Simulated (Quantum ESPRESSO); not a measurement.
# Infrared spectrum of KBr from first principles

KBr (space group Fm3̄m, No. 225), a = 6.368 Å. The modes were computed with LDA in Quantum ESPRESSO (a plane-wave cutoff of 871 eV and 6 × 6 × 6 k-points), at the computed lattice constants. Each line is drawn with a width of 4 cm⁻¹, chosen for the plot; the lines are those of transverse modes, and the longitudinal ones of polar modes lie higher.

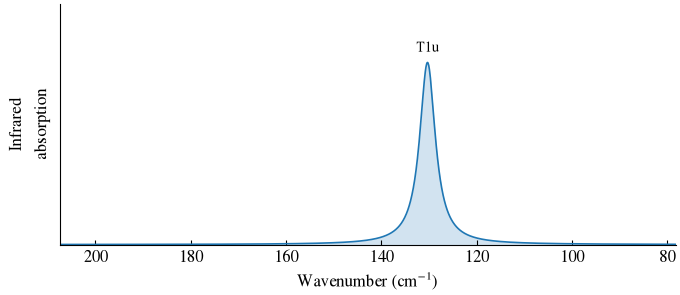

With two atoms in the primitive cell there are 3 optical modes. The two transverse ones lie at 130.3 cm⁻¹; the longitudinal one is lifted by its electric field.

[This study's Quantum ESPRESSO runs used version 7.5.]
